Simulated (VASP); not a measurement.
# MgRe2: convergence with the speed settings and SCF threshold, part 4 of 5

A convergence test on MgRe2: the speed settings and SCF threshold. The atoms are off their equilibrium sites, so that forces can be compared too. The series runs use PBE, on a cell relaxed with PBE. The cell is invented: it takes the structure of a Materials Project entry for MgPt2 (space group 189 there), with some of its atoms replaced by other elements, volume scaled by an estimate. It may not be a known or stable phase.

VASP 6.6.1; PBE; plane waves and PAW (Re, Mg); invented cell.

Still holding for the runs below: The k-mesh is coarse for a metal.

So far. Step 12 (Speed settings: NSIM = 8): Against the first of the series the energy stays within 0.01 meV an atom and the pressure within 0.01 GPa, after 14 cycles in 19 s.

### 13. Speed settings: ALGO = Fast

INCAR

```
SYSTEM = MgRe2
PREC = Accurate
ENCUT = 400
EDIFF = 1E-06
NELM = 100
ISMEAR = -1
SIGMA = 0.05
LREAL = .FALSE.
ALGO = Fast
GGA = PE
NBANDS = 22
LORBIT = 11
LWAVE = .FALSE.
LCHARG = .FALSE.
KPAR = 8
ISIF = 2
```

POSCAR

```
MgRe2
1.0
    4.8419772759      0.0000000000      0.0000000000
   -2.4209886380      4.1932748559      0.0000000000
    0.0000000000      0.0000000000      4.5511112812
Re Mg
4 2
Direct
    0.0111840000      0.0025850000      0.5014840000
    0.0032850000      0.3363670000      0.0052090000
    0.3389800000      0.0148830000     -0.0059470000
    0.6716650000      0.6627630000      0.0009430000
    0.3237780000      0.6646010000      0.4976600000
    0.6572690000      0.3349240000      0.5075170000
```

KPOINTS

```
Automatic mesh
0
Gamma
5 5 4
0 0 0
```

Potentials, in the order of the species: Re and Mg (PBE family, release 64).

On the command line:

```console
> mpirun -np 8 vasp_std
```

The log of the run:

```text
[... set-up lines as in an earlier step ...]
 entering main loop
       N       E                     dE             d eps       ncg     rms          rms(c)
[... 5 cycles as in an earlier step ...]
RMM:   6    -0.506484728818E+02    0.31320E+01   -0.12137E+00  2493   0.456E+01    0.138E+01
RMM:   7    -0.507349900846E+02   -0.86517E-01   -0.12853E+01  3395   0.373E+01    0.452E+00
RMM:   8    -0.506477022983E+02    0.87288E-01   -0.13184E+00  3313   0.150E+01    0.171E+00
RMM:   9    -0.506140582540E+02    0.33644E-01   -0.51180E-01  3612   0.605E+00    0.200E+00
[...]
RMM:  24    -0.505871218915E+02   -0.22424E-05   -0.23120E-05  2337   0.707E-02    0.133E-02
RMM:  25    -0.505871240196E+02   -0.21280E-05   -0.20869E-05  2362   0.700E-02    0.105E-02
RMM:  26    -0.505871249876E+02   -0.96806E-06   -0.89457E-06  2215   0.695E-02
   1 F= -.50587125E+02 E0= -.50572916E+02  d E =-.284178E-01
```

Elapsed: 30 s, on 8 MPI ranks of AMD EPYC 7R43, shared host; peak memory 1.5 GiB.

From OUTCAR (step 13):

```text
  Total       -0.0955302     -0.0344305      0.1472912      0.1945356      0.1224362     -0.3173493
  in kB       -1.6563713     -0.5969804      2.5538408      3.3729984      2.1228874     -5.5024307
  external PRESSURE =       0.1001630 kB  Pullay stress =       0.0000000 kB

 POSITION                                       TOTAL-FORCE (eV/Angst)
 -----------------------------------------------------------------------------------
      0.04789      0.01084      2.28231        -0.913009     -0.069561     -0.045699
     -0.79843      1.41048      0.02371         0.028797     -0.196577     -0.143013
      1.60530      0.06241      4.52405         0.059645     -0.570799      0.404376
      1.64764      2.77915      0.00429        -0.196780      0.570064      0.095595
     -0.04127      2.78685      2.26491         0.406021      0.230405      0.106619
      2.37163      1.40443      2.30977         0.615326      0.036468     -0.417877
 -----------------------------------------------------------------------------------
    total drift:                               -0.000033      0.000029     -0.000136

  FREE ENERGIE OF THE ION-ELECTRON SYSTEM (eV)
  ---------------------------------------------------
  free  energy   TOTEN  =       -50.5871249876 eV

  energy  without entropy=      -50.5587072196  energy(sigma->0) =      -50.57291610

[... 2 parts as in an earlier step ...]

[... 1 further part left out ...]
[key lines of the parts left out:]
E-fermi :   6.3767
```

Against the first of the series the energy stays within 0.01 meV an atom; the pressure moves by +0.01 GPa, after 26 cycles in 30 s.

### 14. Speed settings: ISYM = 0

Changes to INCAR since step 13:

```diff
@@ -8,3 +8,3 @@
 LREAL = .FALSE.
-ALGO = Fast
+ALGO = Normal
 GGA = PE
@@ -16 +16,2 @@
 ISIF = 2
+ISYM = 0
```

POSCAR is that of step 13.

KPOINTS is that of step 13.

On the command line:

```console
> mpirun -np 8 vasp_std
```

The log of the run:

```text
[... set-up lines as in an earlier step ...]
 entering main loop
       N       E                     dE             d eps       ncg     rms          rms(c)
[... 5 cycles as in an earlier step ...]
DAV:   6    -0.511765766247E+02    0.26039E+01   -0.65836E+00  4320   0.508E+01    0.157E+01
DAV:   7    -0.510120648934E+02    0.16451E+00   -0.30058E+00  4224   0.361E+01    0.624E+00
[... 1 cycle as in an earlier step ...]
DAV:   9    -0.505937540861E+02    0.27005E-01   -0.19341E-01  4008   0.435E+00    0.741E-01
DAV:  10    -0.505885843724E+02    0.51697E-02   -0.18938E-02  4136   0.380E+00    0.368E-01
DAV:  11    -0.505874520977E+02    0.11323E-02   -0.49774E-03  4256   0.162E+00    0.214E-01
[... 1 cycle as in an earlier step ...]
DAV:  13    -0.505871284431E+02   -0.50686E-08   -0.16799E-04  4248   0.258E-01    0.452E-02
DAV:  14    -0.505871267855E+02    0.16576E-05   -0.11728E-05  2776   0.882E-02    0.181E-02
DAV:  15    -0.505871260185E+02    0.76701E-06   -0.16509E-06  2064   0.551E-02
   1 F= -.50587126E+02 E0= -.50572915E+02  d E =-.284222E-01
```

Run time: 19 s. Hardware: 8 MPI ranks; peak memory 1.5 GiB; 2.5 min of CPU time.

OUTCAR, selected parts (step 14):

```text
  Total       -0.1040417     -0.0404745      0.1467286      0.1959020      0.1234963     -0.3168240
  in kB       -1.8039502     -0.7017767      2.5440864      3.3966901      2.1412681     -5.4933230
  external PRESSURE =       0.0127865 kB  Pullay stress =       0.0000000 kB

  FREE ENERGIE OF THE ION-ELECTRON SYSTEM (eV)
  ---------------------------------------------------
  free  energy   TOTEN  =       -50.5871260185 eV

  energy  without entropy=      -50.5587038073  energy(sigma->0) =      -50.57291491

[... 3 parts as in an earlier step ...]

[... 1 further part left out ...]
[key lines of the parts left out:]
E-fermi :   6.3766
```

Against the first of the series the energy stays within 0.01 meV an atom and the pressure within 0.01 GPa, after 15 cycles in 19 s.

### 15. Speed settings: PREC = Normal

Changes to INCAR since step 14:

```diff
@@ -1,3 +1,3 @@
 SYSTEM = MgRe2
-PREC = Accurate
+PREC = Normal
 ENCUT = 400
@@ -16,2 +16 @@
 ISIF = 2
-ISYM = 0
```

POSCAR is that of step 14.

KPOINTS is that of step 14.

On the command line:

```console
> mpirun -np 8 vasp_std
```

The log of the run:

```text
[... set-up lines as in an earlier step ...]
 entering main loop
       N       E                     dE             d eps       ncg     rms          rms(c)
DAV:   1     0.125922846766E+03    0.12592E+03   -0.11666E+04  4474   0.149E+03
DAV:   2    -0.310793952927E+02   -0.15700E+03   -0.14541E+03  4368   0.734E+02
DAV:   3    -0.502805849679E+02   -0.19201E+02   -0.16462E+02  3930   0.262E+02
DAV:   4    -0.534894832102E+02   -0.32089E+01   -0.28985E+01  4284   0.697E+01
[...]
DAV:  13    -0.505871118695E+02   -0.37912E-08   -0.16799E-04  4248   0.258E-01    0.452E-02
DAV:  14    -0.505871102130E+02    0.16565E-05   -0.11728E-05  2776   0.882E-02    0.181E-02
DAV:  15    -0.505871094468E+02    0.76617E-06   -0.16507E-06  2064   0.551E-02
   1 F= -.50587109E+02 E0= -.50572898E+02  d E =-.284222E-01
```

The job ended after 12 s (8 MPI ranks; peak memory 1.2 GiB).

OUTCAR, selected parts (step 15):

```text
  Total       -0.1044524     -0.0403865      0.1468956      0.1961052      0.1234619     -0.3168510
  in kB       -1.8110717     -0.7002499      2.5469812      3.4002126      2.1406707     -5.4937908
  external PRESSURE =       0.0118865 kB  Pullay stress =       0.0000000 kB

 POSITION                                       TOTAL-FORCE (eV/Angst)
 -----------------------------------------------------------------------------------
      0.04789      0.01084      2.28231        -0.911597     -0.069639     -0.045643
     -0.79843      1.41048      0.02371         0.027766     -0.194970     -0.143249
      1.60530      0.06241      4.52405         0.061180     -0.570874      0.404468
      1.64764      2.77915      0.00429        -0.197873      0.568550      0.095625
     -0.04127      2.78685      2.26491         0.405494      0.230726      0.106619
      2.37163      1.40443      2.30977         0.615030      0.036208     -0.417820
 -----------------------------------------------------------------------------------
    total drift:                                0.001626     -0.000276      0.000005

  FREE ENERGIE OF THE ION-ELECTRON SYSTEM (eV)
  ---------------------------------------------------
  free  energy   TOTEN  =       -50.5871094468 eV

  energy  without entropy=      -50.5586872957  energy(sigma->0) =      -50.57289837

[... 2 parts as in an earlier step ...]

[... 1 further part left out ...]
[key lines of the parts left out:]
E-fermi :   6.3766
```

Against the first of the series the energy stays within 0.01 meV an atom and the pressure within 0.01 GPa, after 15 cycles in 12 s.

### 16. Speed settings: LPLANE off

Changes to INCAR since step 15:

```diff
@@ -1,3 +1,3 @@
 SYSTEM = MgRe2
-PREC = Normal
+PREC = Accurate
 ENCUT = 400
@@ -16 +16,2 @@
 ISIF = 2
+LPLANE = .FALSE.
```

POSCAR is that of step 15.

KPOINTS is that of step 15.

On the command line:

```console
> mpirun -np 8 vasp_std
```

The log of the run:

```text
[... set-up lines as in an earlier step ...]
 entering main loop
       N       E                     dE             d eps       ncg     rms          rms(c)
[... 15 cycles as in an earlier step ...]
   1 F= -.50587126E+02 E0= -.50572915E+02  d E =-.284222E-01
```

It took 19 s on 8 MPI ranks; peak memory 1.6 GiB; 2.4 min of CPU time.

From OUTCAR (step 16):

```text
[... 6 parts as in an earlier step ...]

[... 1 further part left out ...]
[key lines of the parts left out:]
E-fermi :   6.3766
```

Against the first of the series the energy stays within 0.01 meV an atom and the pressure within 0.01 GPa, after 15 cycles in 19 s.

### 17. The speed settings series as a table

This step: convergence of PBE results with the speed; plane waves and PAW; invented cell (VASP 6.6.1).

This step runs nothing: it gathers the runs above.

Differences are taken from the run with PREC = Normal. Results of the series, by row:

```
            setting     status  energy less the reference (meV/atom)  pressure (GPa)  largest force difference (meV/Å)  SCF cycles  wall time (s)
KPAR = 1, NCORE = 1  converged                             -0.003015       -0.003523                              0.35          15             18
KPAR = 1, NCORE = 2  converged                             -0.003015       -0.003523                              0.35          15           17.4
KPAR = 1, NCORE = 8  converged                             -0.002757        0.001279                             0.107          15           18.2
KPAR = 2, NCORE = 1  converged                             -0.003015       -0.003523                              0.35          15           16.6
KPAR = 2, NCORE = 4  converged                             -0.002757        0.001279                             0.107          15           14.2
KPAR = 8, NCORE = 1  converged                             -0.002757        0.001279                             0.107          15           17.6
       LREAL = Auto  converged                               0.04962         8.58e-4                             3.197          16             31
           NSIM = 1  converged                               -0.0028        0.006303                             1.857          16           17.4
           NSIM = 8  converged                             -0.003772       -0.002858                             1.251          14           19.4
        ALGO = Fast  converged                             -0.002955         0.01002                             1.607          26             30
           ISYM = 0  converged                             -0.002757        0.001279                             0.107          15           19.4
      PREC = Normal  converged                                     0        0.001189                                 0          15           11.8
   LPLANE = .FALSE.  converged                             -0.002757        0.001279                             0.107          15           18.6
```

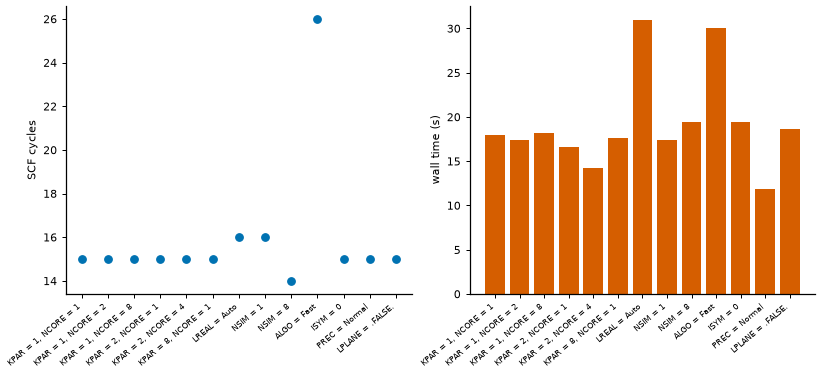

The SCF cycles and the wall time by setting.

### 18. SCF threshold: EDIFF = 0.01

This step: PBE; plane waves and PAW (Re, Mg); invented cell (VASP 6.6.1).

EDIFF stops the electronic loop; forces need it tighter than energies do.

Changes to INCAR since step 16:

```diff
@@ -3,3 +3,3 @@
 ENCUT = 400
-EDIFF = 1E-06
+EDIFF = 0.01
 NELM = 100
@@ -16,2 +16 @@
 ISIF = 2
-LPLANE = .FALSE.
```

POSCAR is that of step 16.

KPOINTS is that of step 16.

On the command line:

```console
> mpirun -np 8 vasp_std
```

The log of the run:

```text
[... set-up lines as in an earlier step ...]
 entering main loop
       N       E                     dE             d eps       ncg     rms          rms(c)
[... 8 cycles as in an earlier step ...]
DAV:   9    -0.505932033326E+02    0.27556E-01   -0.18790E-01  3738   0.435E+00    0.754E-01
DAV:  10    -0.505870804879E+02    0.61228E-02   -0.69519E-03  1878   0.422E+00
   1 F= -.50587080E+02 E0= -.50572987E+02  d E =-.281877E-01
```

Elapsed: 13 s, on 8 MPI ranks; peak memory 1.5 GiB.

OUTCAR, selected parts (step 18):

```text
   NELECT =      32.0000    total number of electrons

 E-fermi :   6.3748

 k-point     1 :       0.0000    0.0000    0.0000
  band No.  band energies     occupation
    ...
     11       4.1163      2.00000
     12       4.2024      2.00000
     13       5.1319      2.00000
     14       5.1964      2.00000
     15       6.0171      1.99844
     16       6.8509      0.00015
     17       6.9736      0.00001
     18       7.0654      0.00000
     19       7.1426      0.00000
     20       7.1674      0.00000
    ...

  Total       -0.4125792     -0.3389690     -0.1330530      0.2021530      0.1261810     -0.3068647
  in kB       -7.1535950     -5.8772896     -2.3069680      3.5050738      2.1878169     -5.3206415
  external PRESSURE =      -5.1126175 kB  Pullay stress =       0.0000000 kB

 POSITION                                       TOTAL-FORCE (eV/Angst)
 -----------------------------------------------------------------------------------
      0.04789      0.01084      2.28231        -0.938752     -0.068594     -0.049136
     -0.79843      1.41048      0.02371         0.016841     -0.174441     -0.143207
      1.60530      0.06241      4.52405         0.102843     -0.574304      0.406612
      1.64764      2.77915      0.00429        -0.213953      0.553496      0.096392
     -0.04127      2.78685      2.26491         0.411725      0.240685      0.105594
      2.37163      1.40443      2.30977         0.621295      0.023159     -0.416254
 -----------------------------------------------------------------------------------
    total drift:                               -0.033350      0.008195      0.004702

  FREE ENERGIE OF THE ION-ELECTRON SYSTEM (eV)
  ---------------------------------------------------
  free  energy   TOTEN  =       -50.5870804879 eV

  energy  without entropy=      -50.5588928142  energy(sigma->0) =      -50.57298665

[... 8 parts as in an earlier step ...]

[... 9 further parts left out ...]
```

This step gave:

```yaml
scf_cycles: 10
energy_at_zero_smearing: -50.5730 eV
fermi_energy: 6.375 eV
pressure: -0.5113 GPa
```

The series starts at -8.4288 eV an atom and -0.51 GPa, after 10 cycles in 13 s.

### 19. SCF threshold: EDIFF = 0.001

Changes to INCAR since step 18:

```diff
@@ -3,3 +3,3 @@
 ENCUT = 400
-EDIFF = 0.01
+EDIFF = 0.001
 NELM = 100
```

POSCAR is that of step 18.

KPOINTS is that of step 18.

On the command line:

```console
> mpirun -np 8 vasp_std
```

The log of the run:

```text
[... set-up lines as in an earlier step ...]
 entering main loop
       N       E                     dE             d eps       ncg     rms          rms(c)
[... 9 cycles as in an earlier step ...]
DAV:  10    -0.505880211906E+02    0.57329E-02   -0.13311E-02  3128   0.380E+00    0.391E-01
DAV:  11    -0.505868033927E+02    0.12178E-02   -0.27129E-03  2216   0.160E+00    0.339E-01
DAV:  12    -0.505868386753E+02   -0.35283E-04   -0.39026E-03  2366   0.786E-01
   1 F= -.50586839E+02 E0= -.50572800E+02  d E =-.280775E-01
```

Run time: 15 s. Hardware: 8 MPI ranks; peak memory 1.5 GiB.

OUTCAR, selected parts (step 19):

```text
  Total       -0.1580303     -0.0877157      0.0284931      0.1943158      0.1217665     -0.3183158
  in kB       -2.7400426     -1.5208773      0.4940341      3.3691875      2.1112758     -5.5191884
  external PRESSURE =      -1.2556286 kB  Pullay stress =       0.0000000 kB

 POSITION                                       TOTAL-FORCE (eV/Angst)
 -----------------------------------------------------------------------------------
      0.04789      0.01084      2.28231        -0.906168     -0.069641     -0.046493
     -0.79843      1.41048      0.02371         0.026782     -0.195313     -0.142139
      1.60530      0.06241      4.52405         0.061635     -0.575155      0.405714
      1.64764      2.77915      0.00429        -0.199365      0.572274      0.095178
     -0.04127      2.78685      2.26491         0.403724      0.230121      0.106413
      2.37163      1.40443      2.30977         0.613391      0.037714     -0.418671
 -----------------------------------------------------------------------------------
    total drift:                                0.005852     -0.003394      0.000244

  FREE ENERGIE OF THE ION-ELECTRON SYSTEM (eV)
  ---------------------------------------------------
  free  energy   TOTEN  =       -50.5868386753 eV

  energy  without entropy=      -50.5587611274  energy(sigma->0) =      -50.57279990

[... 2 parts as in an earlier step ...]

[... 1 further part left out ...]
[key lines of the parts left out:]
E-fermi :   6.3762
```

Against the run before the energy moves by +0.03 meV an atom and the pressure by +0.39 GPa, after 12 cycles in 15 s.

### 20. SCF threshold: EDIFF = 1E-04

Changes to INCAR since step 19:

```diff
@@ -3,3 +3,3 @@
 ENCUT = 400
-EDIFF = 0.001
+EDIFF = 1E-04
 NELM = 100
```

POSCAR is that of step 19.

KPOINTS is that of step 19.

On the command line:

```console
> mpirun -np 8 vasp_std
```

The log of the run:

```text
[... set-up lines as in an earlier step ...]
 entering main loop
       N       E                     dE             d eps       ncg     rms          rms(c)
[... 10 cycles as in an earlier step ...]
DAV:  11    -0.505874360567E+02    0.11483E-02   -0.48167E-03  4104   0.162E+00    0.215E-01
DAV:  12    -0.505870772738E+02    0.35878E-03   -0.60136E-04  2768   0.443E-01    0.902E-02
DAV:  13    -0.505870756192E+02    0.16546E-05   -0.11337E-04  2040   0.374E-01
   1 F= -.50587076E+02 E0= -.50572822E+02  d E =-.285078E-01
```

Elapsed: 16 s, on 8 MPI ranks; peak memory 1.5 GiB; 2 min of CPU time.

OUTCAR, selected parts (step 20):

```text
  Total       -0.0793420     -0.0247275      0.1312044      0.1964703      0.1234782     -0.3170769
  in kB       -1.3756895     -0.4287438      2.2749170      3.4065430      2.1409538     -5.4977079
  external PRESSURE =       0.1568279 kB  Pullay stress =       0.0000000 kB

 POSITION                                       TOTAL-FORCE (eV/Angst)
 -----------------------------------------------------------------------------------
      0.04789      0.01084      2.28231        -0.922598     -0.069601     -0.046577
     -0.79843      1.41048      0.02371         0.031776     -0.197129     -0.142450
      1.60530      0.06241      4.52405         0.059736     -0.572717      0.404671
      1.64764      2.77915      0.00429        -0.194882      0.573117      0.095965
     -0.04127      2.78685      2.26491         0.408304      0.228645      0.106345
      2.37163      1.40443      2.30977         0.617665      0.037685     -0.417955
 -----------------------------------------------------------------------------------
    total drift:                               -0.010414      0.001660      0.000926

  FREE ENERGIE OF THE ION-ELECTRON SYSTEM (eV)
  ---------------------------------------------------
  free  energy   TOTEN  =       -50.5870756192 eV

  energy  without entropy=      -50.5585677799  energy(sigma->0) =      -50.57282170

[... 2 parts as in an earlier step ...]

[... 1 further part left out ...]
[key lines of the parts left out:]
E-fermi :   6.3768
```

Against the run before the energy stays within 0.01 meV an atom; the pressure moves by +0.14 GPa, after 13 cycles in 16 s.

[end of part 4 of 5]

[Lines on the potential files, build, host, timing and source positions are cut from VASP's logs without a mark.]

[Logs are printed without paths, hosts, clocks, repeated set-up lines and the standing remarks that a program may print on its own settings, such as how far it seeks lower states.]

[Hosts, paths, dates, database ids (printed as entryN), source tags and the programs' standing remarks are cut or masked in the printed files.]

[A measured line is paired with the nearest computed mode of its activity, which favours agreement.]

[In band tables of VASP the shares of atoms and orbitals are scaled to a sum of 1 inside the atoms' spheres.]
